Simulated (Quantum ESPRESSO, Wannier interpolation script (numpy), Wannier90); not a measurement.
# Spin Hall response of SiNi, part 2 of 2

How well does SiNi turn a charge current into a spin current?

Quantum ESPRESSO and Wannier90; PBE, plane waves, spinors with spin–orbit coupling; Wannier interpolation.

So far. Step 2 (Self-consistent run): The run, held to time reversal, converged; its Fermi energy lies at 14.94 eV on this program's zero.

### Step 7. Check of the interpolation

Level of this step: PBE plane-wave DFT on spinors with spin-orbit coupling, PseudoDojo norm-conserving fully relativistic potentials; Wannier interpolation (Wannier90).

Before any sum the model is held against the path.

w.win reads:

```
(the same file with)
geninterp = true
```

The run is started by

```bash
$ OMP_NUM_THREADS=1 postw90.x w > geninterp.out
```

Log:

```text
[excerpt: banners, tables of k-points and intermediate centres left out]
                                    SYSTEM
                                    ------
                              Lattice Vectors (Ang)
                    a_1     5.173100   0.000000   0.000000
                    a_2     0.000000   3.338100   0.000000
                    a_3     0.000000   0.000000   5.604900
                   Unit Cell Volume:      96.78724  (Ang^3)
                        Reciprocal-Space Vectors (Ang^-1)
                    b_1     1.214588   0.000000   0.000000
                    b_2     0.000000   1.882264   0.000000
                    b_3     0.000000   0.000000   1.121016
 *----------------------------------------------------------------------------*
 |   Site       Fractional Coordinate          Cartesian Coordinate (Ang)     |
 +----------------------------------------------------------------------------+
 | si   1   0.32128   0.75000   0.08250   |    1.66201   2.50357   0.46240    |
 | si   2   0.17872   0.25000   0.58250   |    0.92454   0.83452   3.26485    |
 | si   3   0.82128   0.75000   0.41750   |    4.24856   2.50357   2.34005    |
 | si   4   0.67872   0.25000   0.91750   |    3.51109   0.83452   5.14250    |
 | ni   1   0.00779   0.25000   0.18752   |    0.04030   0.83452   1.05103    |
 | ni   2   0.49221   0.75000   0.68752   |    2.54625   2.50357   3.85348    |
 | ni   3   0.50779   0.25000   0.31248   |    2.62685   0.83452   1.75142    |
 | ni   4   0.99221   0.75000   0.81248   |    5.13280   2.50357   4.55387    |
 *----------------------------------------------------------------------------*
 *-------------------------------- POSTW90 -----------------------------------*
 |  Number of Wannier Functions               :               104             |
[... cut ...]
 *----------------------------------------------------------------------------*
 *------------------------Generic Band Interpolation--------------------------*
 |  Compute Properties at given k-points      :                 T             |
 |  Calculate band gradients                  :                 F             |
 |  Write data into a single file             :                 T             |
 *----------------------------------------------------------------------------*
 *---------------------------------- K-MESH ----------------------------------*
 +----------------------------------------------------------------------------+
 |                    Distance to Nearest-Neighbour Shells                    |
 |                    ------------------------------------                    |
 |          Shell             Distance (Ang^-1)          Multiplicity         |
 |          -----             -----------------          ------------         |
 +----------------------------------------------------------------------------+
 | The b-vectors are chosen automatically                                     |
 | The following shells are used:                       1,  2,  3             |
 +----------------------------------------------------------------------------+
 |                        Shell   # Nearest-Neighbours                        |
 |                        -----   --------------------                        |
 |                          1               2                                 |
 |                          2               2                                 |
 |                          3               2                                 |
 +----------------------------------------------------------------------------+
 | Completeness relation is fully satisfied [Eq. (B1), PRB 56, 12847 (1997)]  |
 +----------------------------------------------------------------------------+
 |                  b_k Vectors (Ang^-1) and Weights (Ang^2)                  |
 |                  ----------------------------------------                  |
 |            No.         b_k(x)      b_k(y)      b_k(z)        w_b           |
 |            ---        --------------------------------     --------        |
 +----------------------------------------------------------------------------+
 |                           b_k Directions (Ang^-1)                          |
 |                           -----------------------                          |
 |            No.           x           y           z                         |
 |            ---        --------------------------------                     |
 +----------------------------------------------------------------------------+
 Reading restart information from file w.chk :
 written on   at 02:49:24 ... done
 *---------------------------------------------------------------------------*
 |                      Generic Band Interpolation routines                  |
 *---------------------------------------------------------------------------*
 |                                All done.                                  |
 *---------------------------------------------------------------------------*
 *===========================================================================*
 *===========================================================================*
 All done: postw90 exiting
[key lines of the parts left out:]
|  Fermi energy (eV)                         :             0.000             |
```

Wannier model against the run's bands. The electronic bands at the labelled points (eV, zero at the Fermi level; # counts the bands kept):

```tsv
point	#45	#46	#47	#48	#49	#50	#51	#52
Γ	-1.01	-1.01	-0.98	-0.98	0.54	0.54	1.22	1.22
X	0.94	0.94	0.94	0.94	1.44	1.44	1.44	1.44
S	-1.68	-1.68	-1.68	-1.68	0.49	0.49	0.49	0.49
Y	-1.44	-1.44	-1.44	-1.44	-0.61	-0.61	-0.61	-0.61
Γ	-1.01	-1.01	-0.98	-0.98	0.54	0.54	1.22	1.22
Z	-0.31	-0.31	-0.31	-0.31	0.96	0.96	0.96	0.96
```

The same for DFT:

```tsv
point	#45	#46	#47	#48	#49	#50	#51	#52
Γ	-1.01	-1.01	-0.98	-0.98	0.54	0.54	1.22	1.22
X	0.92	0.92	0.92	0.92	1.16	1.16	1.16	1.16
S	-1.68	-1.68	-1.68	-1.68	0.48	0.48	0.48	0.48
Y	-1.44	-1.44	-1.44	-1.44	-0.61	-0.61	-0.61	-0.61
Γ	-1.01	-1.01	-0.98	-0.98	0.54	0.54	1.22	1.22
Z	-0.28	-0.28	-0.28	-0.28	1.03	1.03	1.03	1.03
```

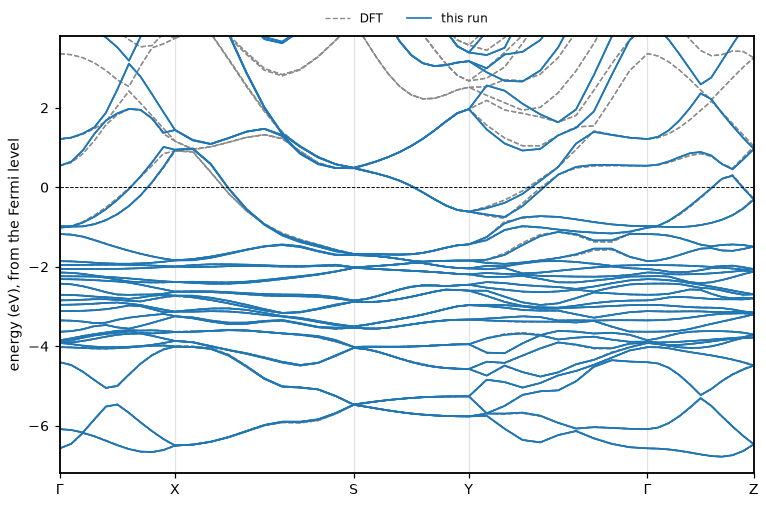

Electronic bands along the path; dashed: DFT.

This step gave:

```yaml
miss_along_the_path_near_the_fermi_energy_r_m_s: 0.0541 eV
miss_along_the_path_near_the_fermi_energy_largest: 0.2796 eV
```

### Step 8. Sums over the zone

The spin Berry curvature peaks sharply where spin–orbit coupling splits states near the Fermi energy, so the sum is repeated on finer meshes, and a temperature smooths the occupation step.

A script takes Wannier90's subspace and gauge as they are, with no iterations of its own, and reads the exact spin matrices. Pairs of states closer than 0.02 eV are damped in the spin and orbital sums (the key broadening serves the optics alone). Meshes are rounded to multiples of the Wannier mesh, and the results are averaged over the point group, which imposes its zeros and equalities. 

berry.in reads:

```
seed = w
model = wannier90
reduce_mesh = true
fermi_energy = 14.93722
temperature = 300
threads = 8
electrons = 56
meshes = 9 12 9  18 24 18  24 32 24
outer_window = 1.69 52.84
frozen_window = 1.69 16.94
broadening = 0.1
```

The run is started by

```bash
$ python berry.py berry.in
```

Log:

```text
Wannier interpolation of Berry-phase quantities

 bands 210, functions 104, k-points 36 (3 4 3), neighbours 6
 states in the outer window: 200 to 208; frozen: 58 to 66
 subspace: Omega_I = 67.6424 A^2 [...]; least singular value of the projections 3.39e-01; [...]; share on the trial orbitals 0.9403
 total spread 125.5940 A^2
   n      centre (A)                     spread (A^2)
   1    1.6520    2.5036    0.4592     1.3473
   2    1.6520    2.5036    0.4592     1.3473
   3    1.5571    2.5036    0.7265     1.3195
   4    1.5571    2.5036    0.7265     1.3195
   5    1.9322    2.5036    0.4344     1.2963
   6    1.9322    2.5036    0.4344     1.2963
[...]
sums are averaged over 16 operations of the point group (8 with time reversal)
 Fermi level of the model for 56 electrons at 300 K: 14.9353 eV (-2 meV from the typed one)
 model ready after 35 s

 anomalous Hall conductivity at the Fermi level (S/cm)
   mesh            T = 0: yz          zx          xy    |  T: yz          zx          xy       seconds   points summed
    9   12    9          0.0         0.0         0.0  |         0.0         0.0         0.0      18.4       972
   18   24   18          0.0         0.0         0.0  |         0.0         0.0         0.0      32.2      2304
   24   32   24          0.0         0.0         0.0  |         0.0         0.0         0.0      52.3      4500
 mesh 9 12 9: spin Hall z:xy x:yz y:zx      17.4      40.3      26.1; orbital     487.8     954.2    1274.6; Nernst   0.000   0.000   0.000
 mesh 18 24 18: spin Hall z:xy x:yz y:zx     -54.9      59.7      47.5; orbital     164.7     973.5    1106.3; Nernst   0.000   0.000   0.000
 mesh 24 32 24: spin Hall z:xy x:yz y:zx     -34.1      57.0      41.9; orbital     198.6     974.9    1104.8; Nernst   0.000   0.000   0.000
 largest part removed by the averaging on the shifted mesh 9 12 9 (noise of model and mesh): ahc 6, shc 11, ohc 508

 at the Fermi level, T = 300 K: states below 55.995, density of states 2.109 /eV a cell
[...]
plasma energies xx yy zz (eV):    6.021    5.400    4.637
[...]
spin Hall conductivity ((hbar/e) S/cm); rows current, columns field
   x         0.0        0.0        0.0
             0.0        0.0       57.0
             0.0      -60.4        0.0
   y         0.0        0.0      -48.6
             0.0        0.0        0.0
            41.9        0.0        0.0
   z         0.0      -34.1        0.0
            31.4        0.0        0.0
             0.0        0.0        0.0
 orbital (atom-centred) Hall conductivity ((hbar/e) S/cm); rows current, columns field
   x         0.0        0.0        0.0
             0.0        0.0      974.9
             0.0    -1275.5        0.0
   y         0.0        0.0    -1306.6
             0.0        0.0        0.0
          1104.8        0.0        0.0
   z         0.0      198.6        0.0
          -589.7        0.0        0.0
             0.0        0.0        0.0
[...]
done after 138 s
```

It took 2.3 min on 8 threads; peak memory 1.5 GiB; 17 min of CPU time.

The model misses the run's bands near the Fermi energy by more than 50 meV r.m.s. or 400 meV, so its sums are not taken as properties.

Read from the output:

```yaml
least_singular_value_of_the_projections: 0.3391
miss_along_the_path_near_the_fermi_energy_r_m_s: 0.0541 eV
miss_along_the_path_near_the_fermi_energy_largest: 0.2796 eV
```

### Step 9. Spin Hall conductivity by postw90

postw90 gives one component by its own formula, as a check of size and sign.

w.win reads:

```
(the same file with)
berry = true
berry_task = shc
shc_method = qiao
berry_kmesh = 9 12 9
shc_alpha = 1
shc_beta = 2
shc_gamma = 3
kubo_adpt_smr = false
kubo_smr_fixed_en_width = 0.05
fermi_energy_min = 13.9372
fermi_energy_max = 15.9372
fermi_energy_step = 0.1
```

The run is started by

```bash
$ OMP_NUM_THREADS=1 mpirun -n 8 postw90.x w > shc.out
```

Log:

```text
[excerpt: banners, tables of k-points and intermediate centres left out]
                                    SYSTEM
                                    ------
                              Lattice Vectors (Ang)
                    a_1     5.173100   0.000000   0.000000
                    a_2     0.000000   3.338100   0.000000
                    a_3     0.000000   0.000000   5.604900
                   Unit Cell Volume:      96.78724  (Ang^3)
                        Reciprocal-Space Vectors (Ang^-1)
                    b_1     1.214588   0.000000   0.000000
                    b_2     0.000000   1.882264   0.000000
                    b_3     0.000000   0.000000   1.121016
 *----------------------------------------------------------------------------*
 |   Site       Fractional Coordinate          Cartesian Coordinate (Ang)     |
 +----------------------------------------------------------------------------+
 | si   1   0.32128   0.75000   0.08250   |    1.66201   2.50357   0.46240    |
 | si   2   0.17872   0.25000   0.58250   |    0.92454   0.83452   3.26485    |
 | si   3   0.82128   0.75000   0.41750   |    4.24856   2.50357   2.34005    |
 | si   4   0.67872   0.25000   0.91750   |    3.51109   0.83452   5.14250    |
 | ni   1   0.00779   0.25000   0.18752   |    0.04030   0.83452   1.05103    |
 | ni   2   0.49221   0.75000   0.68752   |    2.54625   2.50357   3.85348    |
 | ni   3   0.50779   0.25000   0.31248   |    2.62685   0.83452   1.75142    |
 | ni   4   0.99221   0.75000   0.81248   |    5.13280   2.50357   4.55387    |
 *----------------------------------------------------------------------------*
 *-------------------------------- POSTW90 -----------------------------------*
 |  Number of Wannier Functions               :               104             |
[... cut ...]
 +----------------------------------------------------------------------------+
 | Completeness relation is fully satisfied [Eq. (B1), PRB 56, 12847 (1997)]  |
 +----------------------------------------------------------------------------+
 |                  b_k Vectors (Ang^-1) and Weights (Ang^2)                  |
 |                  ----------------------------------------                  |
 |            No.         b_k(x)      b_k(y)      b_k(z)        w_b           |
 |            ---        --------------------------------     --------        |
 +----------------------------------------------------------------------------+
 |                           b_k Directions (Ang^-1)                          |
 |                           -----------------------                          |
 |            No.           x           y           z                         |
 |            ---        --------------------------------                     |
 +----------------------------------------------------------------------------+
 Reading restart information from file w.chk :
 written on   at 02:49:24 ... done
 Reading overlaps from w.mmn in get_AA_R
 Reading spin matrices from w.spn in get_SS_R : Created
 Reading spin matrices from w.spn in get_SHC_R : Created
 Reading overlaps from w.mmn in get_SHC_R
 Properties calculated in module  b e r r y
   * Spin Hall Conductivity
     Qiao's SHC (Phys.Rev.B 98.214402)
     Fermi energy scan
 Calculation started
   k-points       wall      diff
 Interpolation grid: 9 12 9
 Using fixed smearing
       fixed smearing width    0.050 eV
 Output data files related to Spin Hall conductivity:
   * w-shc-fermiscan.dat
 All done: postw90 exiting
[key lines of the parts left out:]
|  Fermi energy     :      21 steps from   13.937 to   15.937 eV             |
```

T = 0 K, mesh [9, 12, 9]. Spin Hall conductivity, z:xy against shift of the Fermi energy, zero at the Fermi energy typed for the model:

```tsv
shift of the Fermi energy (eV)	spin Hall conductivity, z:xy ((hbar/e) S/cm)
-1.000	-14.9
-0.900	-17.7
-0.800	-30.8
-0.700	-55.5
-0.600	-30.5
-0.500	-171
-0.400	-30
-0.300	-8.4
-0.200	-35
-0.100	-18.9
0.000	4.4
0.100	-97.7
0.200	27.1
0.300	30.2
0.400	105
0.500	43.6
0.600	24.8
0.700	24.8
0.800	-25.1
0.900	-32.7
1.000	-82.1
```

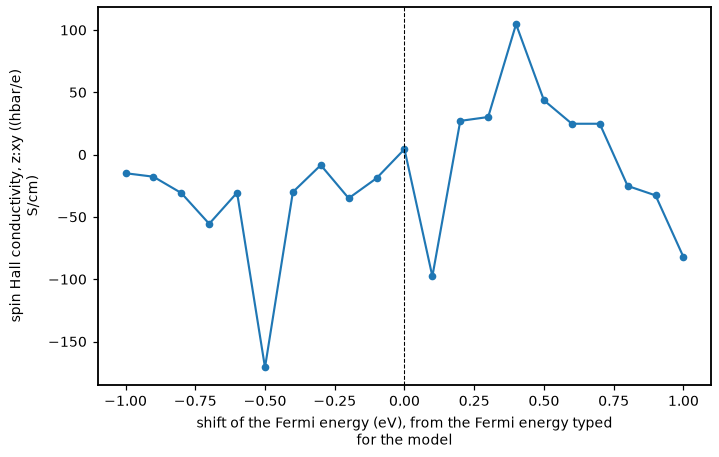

Spin Hall conductivity, z:xy, plotted against shift of the Fermi energy.

The scan is centred on the Fermi energy typed for the model. At zero temperature and on this coarse mesh it is a rough check.

### Step 10. Outcome

- Hall conductivities: none obtained

No Hall value is taken from this chain: the model missed its limits, as told above.

[Logs and program files are shortened in this print: banners, set-up blocks, solver, clock and traceback lines can be left out without a mark of their own.]

[Logs are printed without paths, hosts, clocks, repeated set-up lines and the standing remarks that a program may print on its own settings, such as how far it seeks lower states.]

[Hosts, paths, dates, database ids (printed as entryN), source tags and the programs' standing remarks are cut or masked in the printed files.]

[Where a cell is said to come from a database of computed structures, the database is the Materials Project.]

[Lattice constants of own cells that a recipe calls measured were typed without a cited source.]

[This study's Quantum ESPRESSO runs used version 7.5.]
